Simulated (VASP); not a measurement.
**BaF2 (Frankdicksonite) with SCAN: from relaxation to properties**

What structure does BaF2 (Frankdicksonite) take at this level, and what are its properties? The steps: full relaxation (SCAN), single point with fields (SCAN), band structure (SCAN), density of states (SCAN), zone-centre phonons (SCAN), dielectric tensor and Born charges (SCAN) and field gradients at the nuclei (SCAN). The start is a cell from a database of measured crystal structures.

Method: SCAN; plane waves and PAW (Ba_sv, F), in VASP 6.6.1.

**1. Starting point**

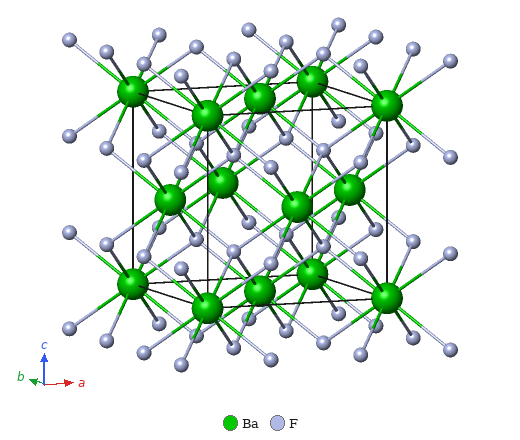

The starting structure, seen slightly off an axis (barium green, fluorine light blue). This picture shows the conventional cell, with its axes. Some periodic images of atoms are drawn too.

Coordinates:

```
Ba F
1.0
     0.00000    3.10005    3.10005
     3.10005    0.00000    3.10005
     3.10005    3.10005    0.00000
Ba F
1 2
Direct
  0.00000 0.00000 0.00000
  0.25000 0.25000 0.25000
  0.75000 0.75000 0.75000
```

**2. Full relaxation (SCAN)**

Properties are meant for the cell that this level of theory prefers, so cell and atoms are relaxed first (ISIF = 3) until forces and stress are small; EDIFFG sets the threshold. SCAN adds the kinetic-energy density; it is numerically more delicate than r2SCAN.

INCAR reads:

```
SYSTEM = BaF2
PREC = Accurate
ENCUT = 520
EDIFF = 1E-06
NELM = 100
ISMEAR = 0
SIGMA = 0.05
LREAL = .FALSE.
ALGO = Normal
METAGGA = SCAN
LASPH = .TRUE.
NBANDS = 18
LORBIT = 11
LWAVE = .FALSE.
LCHARG = .FALSE.
KPAR = 2
IBRION = 2
NSW = 60
ISIF = 3
EDIFFG = -0.01
```

POSCAR reads:

```
BaF2
1.0
    0.0000000000      3.1000500000      3.1000500000
    3.1000500000      0.0000000000      3.1000500000
    3.1000500000      3.1000500000      0.0000000000
Ba F
1 2
Direct
    0.0000000000      0.0000000000      0.0000000000
    0.2500000000      0.2500000000      0.2500000000
    0.7500000000      0.7500000000      0.7500000000
```

KPOINTS reads:

```
Automatic mesh
0
Gamma
8 8 8
0 0 0
```

Potentials, in the order of the species: Ba_sv and F (PBE family, release 64).

Run with:

```bash
$ mpirun -np 2 vasp_std
```

Output:

```text
[banner, memory and clock lines left out]
running    2 mpi-ranks, on    1 nodes
 distrk:  each k-point on    1 cores,    2 groups
 distr:  one band on    1 cores,    1 groups

 POSCAR found type information on POSCAR BaF
 POSCAR found :  2 types and       3 ions
|                                                                             |
|               ----> ADVICE to this user running VASP <----                  |
|                                                                             |
|     You enforced a specific xc type in the INCAR file but a different       |
|     [... a line on the potential file left out ...]
|     I HOPE YOU KNOW WHAT YOU ARE DOING!                                     |
|                                                                             |

 LDA part: xc-table for (None), standard interpolation
 POSCAR, INCAR and KPOINTS ok, starting setup
 FFT: planning ... GRIDC
 FFT: planning ... GRID_SOFT
 FFT: planning ... GRID
 WAVECAR not read
 entering main loop
       N       E                     dE             d eps       ncg     rms          rms(c)
DAV:   1     0.106037181899E+03    0.10604E+03   -0.13438E+04  1044   0.127E+03
DAV:   2    -0.607787664481E+02   -0.16682E+03   -0.16329E+03  1306   0.282E+02
DAV:   3    -0.680469763403E+02   -0.72682E+01   -0.72482E+01  1308   0.614E+01
DAV:   4    -0.681369430726E+02   -0.89967E-01   -0.89930E-01  1282   0.690E+00
DAV:   5    -0.681396453086E+02   -0.27022E-02   -0.27021E-02  1350   0.827E-01    0.817E+00
DAV:   6    -0.589231406180E+02    0.92165E+01   -0.33360E+00  1164   0.169E+01    0.330E+00
DAV:   7    -0.589346594910E+02   -0.11519E-01   -0.14291E+00  1296   0.864E+00    0.250E+00
DAV:   8    -0.592105354463E+02   -0.27588E+00   -0.21119E+00  1076   0.114E+01    0.381E+00
DAV:   9    -0.589431028226E+02    0.26743E+00   -0.13880E+00  1086   0.867E+00    0.346E-01
DAV:  10    -0.589495968210E+02   -0.64940E-02   -0.53615E-02  1240   0.168E+00    0.697E-01
DAV:  11    -0.589417278418E+02    0.78690E-02   -0.61204E-02  1084   0.184E+00    0.174E-01
DAV:  12    -0.589413024647E+02    0.42538E-03   -0.40018E-03  1112   0.477E-01    0.156E-02
DAV:  13    -0.589413404602E+02   -0.37996E-04   -0.41229E-04  1184   0.155E-01    0.606E-02
DAV:  14    -0.589412934666E+02    0.46994E-04   -0.14485E-04  1360   0.908E-02    0.187E-02
DAV:  15    -0.589412882629E+02    0.52037E-05   -0.31157E-05  1080   0.433E-02    0.246E-03
DAV:  16    -0.589412885503E+02   -0.28740E-06   -0.57502E-07   900   0.560E-03
   1 F= -.58941289E+02 E0= -.58941289E+02  d E =-.589413E+02
 curvature:   0.00 expect dE= 0.000E+00 dE for cont linesearch  0.000E+00
 trial: gam= 0.00000 g(F)=  0.313E-46 g(S)=  0.635E-03 ort = 0.000E+00 (trialstep = 0.100E+01)
 search vector abs. value=  0.635E-03
 bond charge predicted
       N       E                     dE             d eps       ncg     rms          rms(c)
DAV:   1    -0.589472409121E+02   -0.59526E-02   -0.14674E-01  1312   0.325E+00    0.631E-01
DAV:   2    -0.589418437056E+02    0.53972E-02   -0.25542E-02  1104   0.120E+00    0.113E-01
DAV:   3    -0.589415427678E+02    0.30094E-03   -0.11496E-03  1392   0.244E-01    0.549E-02
DAV:   4    -0.589415583295E+02   -0.15562E-04   -0.68343E-04  1510   0.144E-01    0.247E-02
DAV:   5    -0.589415941787E+02   -0.35849E-04   -0.65072E-05  1508   0.538E-02    0.154E-02
DAV:   6    -0.589415949753E+02   -0.79661E-06   -0.17921E-05  1080   0.390E-02    0.124E-02
DAV:   7    -0.589415960916E+02   -0.11163E-05   -0.48878E-06  1276   0.161E-02    0.215E-03
DAV:   8    -0.589415968541E+02   -0.76254E-06   -0.38977E-07   578   0.476E-03
   2 F= -.58941597E+02 E0= -.58941597E+02  d E =-.308304E-03
 trial-energy change:   -0.000308  1 .order   -0.000296   -0.000635    0.000044
 step:   0.9419(harm=  0.9358)  dis= 0.00000  next Energy=   -58.941598 (dE=-0.310E-03)
 reached required accuracy - stopping structural energy minimisation
```

The job ended after 4.6 min (2 MPI ranks of AMD EPYC 7R43, shared host; peak memory 0.39 GiB; 9.2 min of CPU time).

The logs omit lines about the potential files and the build; timing stands in the text.

From OUTCAR (step 2):

```text
ion  position               nearest neighbor table
   1  0.000  0.000  0.000-   3 2.68   3 2.68   2 2.68   3 2.68   2 2.68   2 2.68   3 2.68   2 2.68

  LATTYP: Found a face centered cubic cell.
 ALAT       =     6.2001000000

 Subroutine GETGRP returns: Found 48 space group operations
 (whereof 48 operations were pure point group operations)

The static configuration has the point symmetry O_h .

 Found     29 irreducible k-points:

   k-points           NKPTS =     29   k-points in BZ     NKDIM =     29   number of bands    NBANDS=     18

   dimension x,y,z NGX =    36 NGY =   36 NGZ =   36
   dimension x,y,z NGXF=    72 NGYF=   72 NGZF=   72

   ENCUT  =  520.0 eV  38.22 Ry    6.18 a.u.   8.15  8.15  8.15*2*pi/ulx,y,z

   NELECT =      24.0000    total number of electrons

 k-points in reciprocal lattice and weights: Automatic mesh
   0.00000000  0.00000000  0.00000000       0.002
   0.12500000  0.00000000  0.00000000       0.016
   0.25000000  0.00000000  0.00000000       0.016
   0.37500000  0.00000000  0.00000000       0.016
   0.50000000  0.00000000  0.00000000       0.008
   0.12500000  0.12500000  0.00000000       0.012
   0.25000000  0.12500000  0.00000000       0.047
   0.37500000  0.12500000  0.00000000       0.047
   0.50000000  0.12500000  0.00000000       0.047
[...]
-0.37500000  0.50000000  0.12500000       0.023
  -0.25000000  0.50000000  0.25000000       0.012

 average (electrostatic) potential at core
       1 -42.3955       2 -82.2367       3 -82.2367

 E-fermi :  -2.3851

 k-point     1 :       0.0000    0.0000    0.0000
  band No.  band energies     occupation
    ...
      8      -4.1007      2.00000
      9      -4.1007      2.00000
     10      -2.7207      2.00000
     11      -2.7206      2.00000
     12      -2.7206      2.00000
     13       4.5619      0.00000
     14       7.2278      0.00000
     15       7.2278      0.00000
     16       9.6073      0.00000
     17       9.6073      0.00000
    ...

 k-point     2 :       0.1250    0.0000    0.0000
  band No.  band energies     occupation
    ...
      8      -4.0357      2.00000
      9      -3.9405      2.00000
     10      -2.8263      2.00000
     11      -2.7415      2.00000
     12      -2.7415      2.00000
     13       4.9070      0.00000
     14       7.2083      0.00000
     15       7.2083      0.00000
     16       9.4149      0.00000
     17       9.6239      0.00000
    ...

 k-point     3 :       0.2500    0.0000    0.0000
  band No.  band energies     occupation
    ...
      8      -3.8863      2.00000
      9      -3.5531      2.00000
     10      -3.0438      2.00000
     11      -2.7826      2.00000
     12      -2.7825      2.00000
     13       5.7067      0.00000
     14       7.1776      0.00000
     15       7.1776      0.00000
     16       8.9415      0.00000
     17       9.6822      0.00000
    ...

  Total       -0.0078727     -0.0078727     -0.0078727      0.0000000      0.0000000      0.0000000
  in kB       -0.2105215     -0.2105215     -0.2105215      0.0000000      0.0000000      0.0000000
  external PRESSURE =      -0.2105215 kB  Pullay stress =       0.0000000 kB

  energy-cutoff  :      520.00
  volume of cell :       59.92
      direct lattice vectors                 reciprocal lattice vectors
    -0.000000000  3.105768848  3.105768848    -0.160990732  0.160990732  0.160990732
     3.105768848 -0.000000000  3.105768848     0.160990732 -0.160990732  0.160990732
     3.105768848  3.105768848  0.000000000     0.160990732  0.160990732 -0.160990732

 POSITION                                       TOTAL-FORCE (eV/Angst)
 -----------------------------------------------------------------------------------
      3.10577      6.21154      3.10577         0.000000      0.000000     -0.000000
      1.55288      1.55288      1.55288        -0.000000     -0.000000     -0.000000
      4.65865      4.65865      4.65865         0.000000      0.000000      0.000000
 -----------------------------------------------------------------------------------
    total drift:                                0.000000      0.000000      0.000000

  FREE ENERGIE OF THE ION-ELECTRON SYSTEM (eV)
  ---------------------------------------------------
  free  energy   TOTEN  =       -58.9415968541 eV

  energy  without entropy=      -58.9415968541  energy(sigma->0) =      -58.94159685

 reached required accuracy - stopping structural energy minimisation

 total charge
# of ion       s       p       d       tot
------------------------------------------
    1        2.000   5.655   0.203   7.858
    2        1.741   4.389   0.000   6.130
    3        1.741   4.389   0.000   6.130
--------------------------------------------------
tot          5.482  14.432   0.203  20.118

[... 3 further parts left out ...]
```

CONTCAR:

```
BaF2
   1.00000000000000
    -0.0000000000000000    3.1057688478287897    3.1057688478287897
     3.1057688478287897   -0.0000000000000000    3.1057688478287897
     3.1057688478287897    3.1057688478287897    0.0000000000000000
  Ba              F
     1     2
Direct
     1.0000000000000000    0.0000000000000000    1.0000000000000000
     0.2500000000000000    0.2500000000000000    0.2500000000000000
     0.7500000000000000    0.7500000000000000    0.7500000000000000
```

The gap is read on the k-mesh alone, so it is an upper bound where the band edges lie off the mesh. Harder data sets than Ba_sv exist (the GW ones), and pressures, volumes and forces can shift noticeably with them. The PAW data sets were made with PBE, which is usual practice but a small mismatch for other functionals. The run keeps the 48 symmetry operations of its start, so it cannot find a distortion of lower symmetry.

Step by step:

```csv
step,energy less that of the first step (eV),largest force (eV/Å),pressure (GPa),volume (Å³)
1,0.0000,0.0000,0.31,59.58
2,-0.0003,0.0000,-0.02,59.92
```

```
conventional cell, symmetrised  before  after  change
                         a (Å)   6.200  6.212  +0.2 %
                         b (Å)   6.200  6.212  +0.2 %
                         c (Å)   6.200  6.212  +0.2 %
              volume (Å³/atom)   19.86  19.97  +0.6 %
```

The relaxed structure:

```cif
data_structure
_symmetry_space_group_name_H-M 'P 1'
_symmetry_Int_Tables_number 1
_cell_length_a 4.3922
_cell_length_b 4.3922
_cell_length_c 4.3922
_cell_angle_alpha 60.000
_cell_angle_beta 60.000
_cell_angle_gamma 60.000
_cell_volume 59.92
loop_
_atom_site_label
_atom_site_type_symbol
_atom_site_fract_x
_atom_site_fract_y
_atom_site_fract_z
_atom_site_occupancy
Ba1 Ba 0.00000 0.00000 0.00000 1
F2 F 0.25000 0.25000 0.25000 1
F3 F 0.75000 0.75000 0.75000 1
```

Numbers from this step:

| Quantity | Value |
| --- | --- |
| electrons | 24 |
| bands | 18 |
| irreducible k-points | 29 |
| symmetry operations | 48 |
| free energy (TOTEN) | -58.9416 eV |
| Fermi energy | -2.385 eV |
| pressure | -0.02105 GPa |
| metallic | no |
| valence top at k | -0.25, 0.25, 0 |
| conduction bottom at k | 0, 0, 0 |
| least direct gap at k | 0, 0, 0 |
| SCF cycles over all ionic steps | 24 |
| gap on the k-mesh | 7.202 eV |
| least direct gap on the k-mesh | 7.282 eV |

It ends with forces that vanish by symmetry and a pressure of -0.02 GPa. The volume lies +0.6 % from that of the database's start.

[end of part 1 of 5]

[Lines on the potential files, build, host, timing and source positions are cut from VASP's logs without a mark.]

[Logs are printed without paths, hosts, clocks, repeated set-up lines and the standing remarks that a program may print on its own settings, such as how far it seeks lower states.]

[Hosts, paths, dates, database ids (printed as entryN), source tags and the programs' standing remarks are cut or masked in the printed files.]

[A measured line is paired with the nearest computed mode of its activity, which favours agreement.]

[In band tables of VASP the shares of atoms and orbitals are scaled to a sum of 1 inside the atoms' spheres.]
